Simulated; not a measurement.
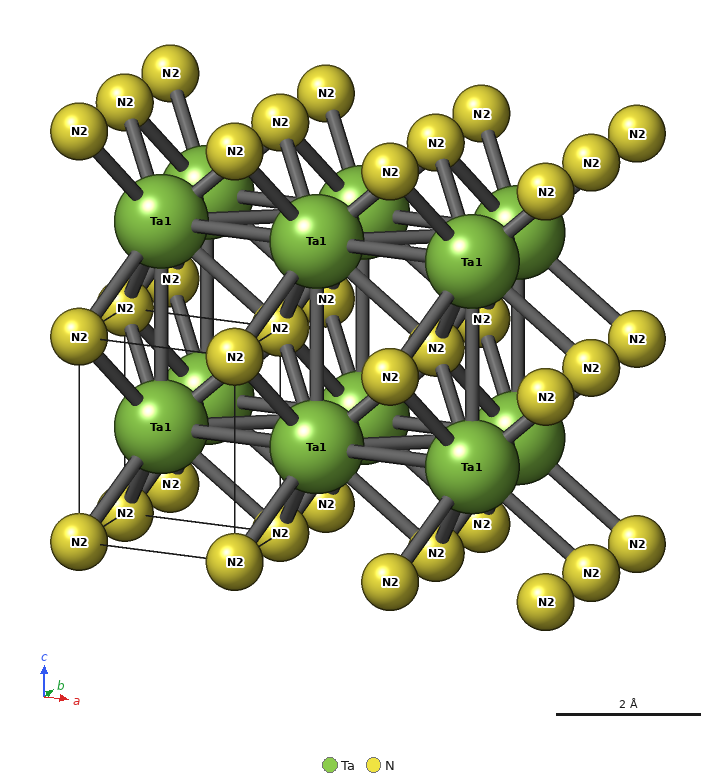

The structure (ball-and-stick view of the cell of the calculation, repeated 3 × 2 × 2, seen slightly off an axis; atoms are numbered from 1 in the order of the input). An atom can appear more than once, as a periodic image. Near neighbours in the periodic cell (some may lie outside the picture): Ta has 6 N at 2.23 Å and 8 Ta at 2.89 to 2.94 Å; N has 6 Ta at 2.23 Å.

**TaN: single-point calculation**

System: TaN (P-6m2, 2 atoms in the cell).
Method: DFT, PBE, plane waves, PAW, spin-polarised.

The structure derives from an entry of the Crystallography Open Database. Figures and captions count atoms from 1; the log counts them from 0 in places.

Input:
```yaml
crystal:
  lattice:
    - [2.936126982756, 0.0, 0.0]
    - [-1.468063491378, 2.542760555804, 0.0]
    - [0.0, 0.0, 2.886683818974]
  atoms:
    - { symbol: Ta, position: [0.3333333333333, 0.6666666666667, 0.5], spin: 2.0 }
    - { symbol: "N", position: [0.0, -2.775557561563e-17, 0.0] }
basis:
  ecutwfc: 420
  ecutrho_ratio: 4
kpoints:
  mp_grid: { grid: [10, 10, 8] }
hamiltonian:
  xc: pbe
scf:
  occupations: { method: gaussian, width: 0.2 }
output:
  forces: true
  stress: true
  write_density: true
  write_potential: true
  elf: true
  volumetric_format: npy
magnetization:
  spin_polarized: true
```

Launched with:
```bash
dft run input.yaml --threads 4 --pin off --max-ram 8192MiB --backend cpu --events-out ev --progress --plain --runs-dir out
```

What the program printed:
```
Engine: dft, aarch64-unknown-linux-gnu
Pseudopotentials: kind: paw
Pseudopotential: Ta, paw, valence charge 13, recommended cutoff 420 eV (normal), Ta.paw
Pseudopotential: N, paw, valence charge 5, recommended cutoff 420 eV (normal), N.paw
Functional definition: PBE
  parameter kappa = 0.804
  parameter beta = 0.06672455060314922
  exchange = pbe_x(kappa = kappa, mu = beta*pi^2/3)
  correlation = pbe_c(beta = beta)
Crystal: 2 atoms, lattice volume = 21.552 Å³
Basis set: ecut = 420 eV, 405 PW (Γ), exchange–correlation on 40×40×40 points (8 copies of the dense FFT grid, shifted against one another)
Bands: 14, of which v1, the nominal top of the filled ones, is band 9 counted from 1 (8 counted from 0)
Symmetry: 12 space group operations
Space group: P-6m2 (ITA 187), of the structure as read, at distance tolerance 2.8e-5 Å
Magnetic group: BNS 187.209 (UNI 1439), of the structure as read, at distance tolerance 2.8e-5 Å
k-points: 70 of 800 (time reversal used)
Non-local potential: Ta, projectors of the file, l = 0: 3, l = 1: 2, l = 2: 2, l = 3: 1
Non-local potential: N, projectors of the file, l = 0: 2, l = 1: 2, l = 2: 1
PAW form: soft (Blöchl's): semilocal exchange-correlation on the pseudo side does not see the compensation charge
PAW one-centre angular grid: Ta, 590 points (default); XC on 64 Gauss nodes
PAW one-centre angular grid: N, 110 points (default); XC on 64 Gauss nodes
Initial density: superposition of atomic densities (chi_scale 0.1, normalization cell, long waves kept (reshape's long-wave potential 0.00 eV rms))
Starting moments: Σ|m| = 2 μB on 1 of 2 sites
Initial wavefunctions: pseudopotential atomic-orbital guess
Functional: x = pbe(κ = 0.804, μ = 0.2195149727645171), c = pbe(β = 0.06672455060314922)
iter 1 solved again at ethr=2.60e-3 eV; its pass at ethr=3.10e-3 eV (dr2=4.67e-1 eV) is discarded
SCF iter   1: F=—  HF=-10318.710535 eV  |F-HF|=—  |Δ(HF+E_count)|=         —  Δρ=6.81e-2 (↑6.81e-2 ↓5.89e-2)  dr2=4.69e-1  dr2_m=6.51e-1  M=0.014 μB ∫|m|=0.144 μB  β_m=0.30  ethr=2.60e-3  ⟨swp⟩=1.0  Hψ=12396  notcnv=0
Mixer restart at iter 1: flushing history
preconditioner: auto → none  [metal: Δε(μ)=0.140 eV  Ē_g=12.274 eV  σ=0.200 eV  W_gap=0.38  n_scr=8 (ndim 8)  ℏωp=25.3 eV  f_vac=0.000  D(μ)=0.10/eV (n_scr^D=0)  sad-step TF]
SCF iter   2: F=—  HF=-10318.548894 eV  |F-HF|=—  |Δ(HF+E_count)|=   1.62e-1  Δρ=4.75e-2 (↑4.75e-2 ↓4.20e-2)  dr2=1.97e-1  dr2_m=3.20e-1  M=0.010 μB ∫|m|=0.113 μB  β_m=0.62  ethr=2.60e-3  ⟨swp⟩=1.5  Hψ=2142  notcnv=0
SCF iter   3: F=—  HF=-10318.548446 eV  |F-HF|=—  |Δ(HF+E_count)|=   4.48e-4  Δρ=1.30e-2 (↑1.30e-2 ↓8.67e-3)  dr2=1.04e-1  dr2_m=3.07e-3  M=0.001 μB ∫|m|=0.032 μB  β_m=0.51  ethr=1.10e-3  ⟨swp⟩=2.0  Hψ=3343  notcnv=0  defer=30
SCF iter   4: F=—  HF=-10318.523338 eV  |F-HF|=—  |Δ(HF+E_count)|=   2.51e-2  Δρ=2.75e-3 (↑2.20e-3 ↓2.75e-3)  dr2=1.25e-3  dr2_m=6.75e-4  M=0.000 μB ∫|m|=0.017 μB  β_m=0.72  ethr=5.78e-4  ⟨swp⟩=1.8  Hψ=3124  notcnv=0  defer=67
SCF iter   5: F=—  HF=-10318.525393 eV  |F-HF|=—  |Δ(HF+E_count)|=   2.06e-3  Δρ=7.24e-4 (↑3.37e-4 ↓7.24e-4)  dr2=4.51e-5  dr2_m=5.07e-5  M=0.000 μB ∫|m|=0.005 μB  β_m=0.82  ethr=6.94e-6  ⟨swp⟩=2.2  Hψ=3331  notcnv=0  defer=48
SCF iter   6: F=—  HF=-10318.525439 eV  |F-HF|=—  |Δ(HF+E_count)|=   4.59e-5  Δρ=1.79e-4 (↑1.79e-4 ↓1.51e-4)  dr2=1.36e-6  dr2_m=5.06e-6  M=0.000 μB ∫|m|=0.002 μB  β_m=0.89  ethr=2.51e-7  ⟨swp⟩=2.2  Hψ=2771  notcnv=0  defer=48
SCF iter   7: F=—  HF=-10318.525442 eV  |F-HF|=—  |Δ(HF+E_count)|=   3.18e-6  Δρ=5.76e-5 (↑5.76e-5 ↓2.69e-5)  dr2=7.98e-7  dr2_m=2.58e-7  M=0.000 μB ∫|m|=0.000 μB  β_m=0.89  ethr=7.53e-9  ⟨swp⟩=2.0  Hψ=3235  notcnv=0  defer=49
SCF iter   8: F=—  HF=-10318.525442 eV  |F-HF|=—  |Δ(HF+E_count)|=   1.15e-7  Δρ=4.05e-6 (↑4.05e-6 ↓2.74e-6)  dr2=5.58e-9  dr2_m=5.94e-10  M=-0.000 μB ∫|m|=0.000 μB  β_m=0.88  ethr=4.43e-9  ⟨swp⟩=2.2  Hψ=3013  notcnv=0  defer=49
SCF iter   9: F=—  HF=-10318.525442 eV  |F-HF|=—  |Δ(HF+E_count)|=   3.82e-9  Δρ=6.24e-7 (↑6.24e-7 ↓6.03e-7)  dr2=1.66e-10  dr2_m=3.66e-11  M=-0.000 μB ∫|m|=0.000 μB  β_m=0.93  ethr=3.10e-11  ⟨swp⟩=2.2  Hψ=2804  notcnv=0  defer=49
SCF iter  10: F=-10318.525442 eV  HF=-10318.525442 eV  |F-HF|=1.82e-12  |Δ(HF+E_count)|=  1.98e-10  Δρ=9.23e-8 (↑9.23e-8 ↓6.27e-8)  dr2=4.34e-13  dr2_m=1.08e-12  M=-0.000 μB ∫|m|=0.000 μB  ethr=1.00e-12  ⟨swp⟩=7.9  Hψ=10240  notcnv=0
SCF 1 converged in 10 iterations: F = -10318.525442 eV  dr2 = 4.34e-13
  greatest PAW one-centre occupation: 0.999 electrons in one spin orbital (limit 2), on the Ta atom at site 0 (counted from 0), in its partial waves of l = 0
```

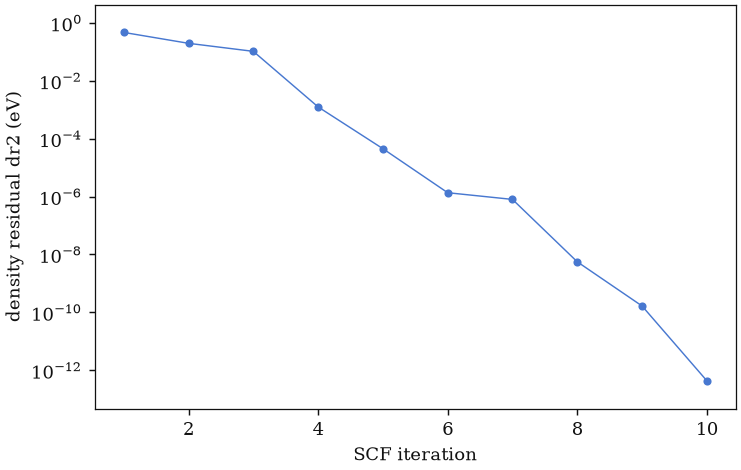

Convergence of the self-consistent field: density residual dr2 against the SCF iteration. The residual falls at every step.

```
WARN: the starting moments were not kept: the SCF closed with an absolute magnetisation of 7.8e-7 μB, where they sum to 2 μB in size (1 site). That is at most 0.1 of that sum. Measured as dr2_m measures the in/out step, that magnetisation stands 1.5e-13 eV from none, at or under the dr2_threshold of 1.0e-7 eV: it is no larger than a step whose dr2_m would equal this threshold. The system may hold no moment; this SCF shows only that its start led to no more than that. To try another start: raise the starting moments (crystal.atoms[].spin, magnetization.per_species, magnetization.initial_magnetization, or on a non-collinear deck that types none of these the spinor_matrix: blocks that start its atoms; where the total moment is fixed, keep their sum and leave initial_magnetization as it is; typed ones take the place of any that the run laid by itself, positive ones on a crystal's lanthanoids without a Hubbard term where scf.initial_density.shell_occupations: [] is typed) or, if the notice of its spin-set hold's release reads "site moments contracting" or "site moments show no strong build", lengthen the hold (scf.mixing.spin_hold: { on: { confirm: 4 } }). Each may lead to a state that holds a moment. A second SCF, from the converged charge density, with the starting moments and any scf.initial_density.shell_occupations laid on it anew, would have followed, and was not run: the deck does not ask for one (magnetization.retry_lost_moments is false, the default). To let it run, set magnetization.retry_lost_moments: true and run the deck again, where that key's refused combinations let it; where memory then withholds it, that run's warning says so.
SCF converged after 10 iterations
Magnetization: -0.0000 μB (9.0000 up, 9.0000 down)
Absolute magnetization: 0.0000 μB (∫|ρ↑−ρ↓|, with the PAW one-centre terms)
Spin contamination: 0.0000 ħ² per cell (⟨S²⟩ above its minimum at these occupations)
Per-site moments (μB) at R_I (Å): [(8.713487365045764e-8, 0.9183893324451641), (-1.614218052536454e-7, 0.9183893324451641)]
Free energy (F): -10318.525442 eV
Harris-Foulkes:  -10318.525442 eV  (|F-HF|=1.82e-12)
Internal energy: -10318.524160 eV  (E = F + TS)
E sigma→0 (E₀):  -10318.524801 eV
Entropy (-TS):   -0.001283 eV (-0.641 meV/atom)
Fermi energy:    20.262993 eV
--- Per-component energies (eV) ---
  E_band       = -52.006088
  E_kinetic    = 499.816966
  E_local      = -602.953514  (includes V_loc(G=0)·N_el)
  E_nonlocal   = 59.775081
  E_hartree    = 203.355163
  E_xc         = -280.128198
  E_vxc        = -282.607156  (∫ρ·V_xc dr)
  E_paw        = -8524.283386  (= ΣΔE_a)
  E_vpaw       = -132.747998  (= ΣTr[D̂ρ^β])
  E_aug_tail   = 0.000200  (compensation charges beyond the density's cutoff)
  E_ewald      = -1674.106474
  E_smearing   = -0.001283  (= −TS)
  E_closure    = 0.000000  (closes the sum)
  Σ components = -10318.525442   (vs F -10318.525442, Δ=0.00e0)
--- Forces (eV/Å), atoms counted from 1 ---
  atom   1  Ta    -0.00000000     0.00000000     0.00000000
  atom   2  N      0.00000000     0.00000000     0.00000000
  max |Σ_I F_I| component: 1.85e-16 eV/Å
--- Stress (GPa, compression-positive) ---
        4.640215       0.000000       0.000000
        0.000000       4.640215       0.000000
        0.000000       0.000000       4.659089
  P = ⅓ Tr σ = 4.6465 GPa (46.465 kbar)
--- Band table (eV; the first three rows and the last of 140) ---
  k-point 0 ↑: bands = ["-48.2032", "-14.5532", "-14.2868", "-14.2868", "2.4845", "15.6873", "15.6873", "16.0359", "17.2936", "22.4569", "23.8086", "23.8086", "24.2565", "24.2565"]
  k-point 1 ↑: bands = ["-48.1959", "-14.6967", "-14.2752", "-14.2752", "2.7988", "14.9920", "15.8123", "15.8123", "18.1716", "22.4204", "22.4204", "22.9998", "25.0746", "25.0746"]
  k-point 2 ↑: bands = ["-48.1783", "-15.0293", "-14.2471", "-14.2471", "3.6164", "13.2335", "16.1185", "16.1185", "19.8814", "21.0512", "21.0512", "24.2543", "24.8947", "24.8947"]
  k-point 69 ↓: bands = ["-48.0705", "-15.1763", "-14.9577", "-14.7652", "4.5067", "12.1409", "13.6365", "16.2819", "19.7421", "24.6487", "25.3762", "26.8389", "27.7319", "29.7453"]
```

File rho_z.tsv:
```
# z_ang	rho[e/angstrom^3]	rho_spin[e/angstrom^3]
# format = dft-planar-average/11
# lattice	2.936126983	0.000000000	0.000000000
# lattice	-1.468063491	2.542760556	0.000000000
# lattice	0.000000000	0.000000000	2.886683819
# sites	2
# site	73	-0.000000000	1.695173704	1.443341909
# site	7	0.000000000	-0.000000000	0.000000000
0.000000	7.752491e-1	-2.824555e-8
0.144334	7.515065e-1	1.414078e-8
0.288668	6.817558e-1	8.062943e-8
0.433003	5.904864e-1	1.072033e-7
0.577337	5.435445e-1	9.608234e-8
0.721671	5.994452e-1	5.521563e-8
0.866005	7.593739e-1	-5.938809e-9
1.010339	9.704670e-1	-6.980883e-8
1.154674	1.155218e0	-1.193197e-7
1.299008	1.264119e0	-1.476646e-7
1.443342	1.297014e0	-1.564883e-7
1.587676	1.264119e0	-1.476646e-7
1.732010	1.155218e0	-1.193197e-7
1.876344	9.704670e-1	-6.980883e-8
2.020679	7.593739e-1	-5.938809e-9
2.165013	5.994452e-1	5.521563e-8
2.309347	5.435445e-1	9.608234e-8
2.453681	5.904864e-1	1.072033e-7
2.598015	6.817558e-1	8.062943e-8
2.742350	7.515065e-1	1.414078e-8
```

File v_z.tsv:
```
# z_ang	v_es[eV]	v_tot_up[eV]	v_tot_dn[eV]
# format = dft-planar-average/11
# xc	pbe
# density_cutoff_ev	1680
# datasets	Ta=:simpson_from_first_knot:soft	N=:simpson_from_first_knot:soft
# lattice	2.936126983	0.000000000	0.000000000
# lattice	-1.468063491	2.542760556	0.000000000
# lattice	0.000000000	0.000000000	2.886683819
# sites	2
# site	73	-0.000000000	1.695173704	1.443341909
# site	7	0.000000000	-0.000000000	0.000000000
0.000000	1.060488e1	-2.146260e0	-2.146257e0
0.144334	1.100834e1	-1.686925e0	-1.686921e0
0.288668	1.201016e1	-4.950119e-1	-4.950085e-1
0.433003	1.286538e1	5.674974e-1	5.675003e-1
0.577337	1.276243e1	4.859098e-1	4.859117e-1
0.721671	1.121819e1	-1.388027e0	-1.388026e0
0.866005	8.320462e0	-4.999718e0	-4.999719e0
1.010339	4.927477e0	-9.277041e0	-9.277042e0
1.154674	1.782023e0	-1.320655e1	-1.320655e1
1.299008	-4.558481e-1	-1.595982e1	-1.595982e1
1.443342	-1.261463e0	-1.694516e1	-1.694516e1
1.587676	-4.558481e-1	-1.595982e1	-1.595982e1
1.732010	1.782023e0	-1.320655e1	-1.320655e1
1.876344	4.927477e0	-9.277041e0	-9.277042e0
2.020679	8.320462e0	-4.999718e0	-4.999719e0
2.165013	1.121819e1	-1.388027e0	-1.388026e0
2.309347	1.276243e1	4.859098e-1	4.859117e-1
2.453681	1.286538e1	5.674974e-1	5.675003e-1
2.598015	1.201016e1	-4.950119e-1	-4.950085e-1
2.742350	1.100834e1	-1.686925e0	-1.686921e0
```

Results in brief:

- outcome: converged
- space group (tolerance 0.01 Å): P-6m2 (187)
- electrons treated: 18
- free energy: −10318.5254 eV
- Fermi energy: 20.263 eV
- net moment of the cell: 0.00 μB
- integrated absolute moment: 0.00 μB
- pressure: 4.65 GPa
- largest force (length of the vector): under 0.001 eV/Å
- hardware: 4 threads of Arm Neoverse V2, 24 GiB of memory available, shared host
- wall time: 1.9 s (CPU time 6 s)
- peak memory: 0.31 GiB

Remarks:

Settings chosen away from the usual ones: scf.occupations.method = "gaussian", scf.occupations.width = 0.2. These settings are looser than, or depart from, a standard set-up, so the numbers are not reference values for this system. The program warns: some starting moments were not kept. Spin–orbit coupling is left out, which matters for Ta.
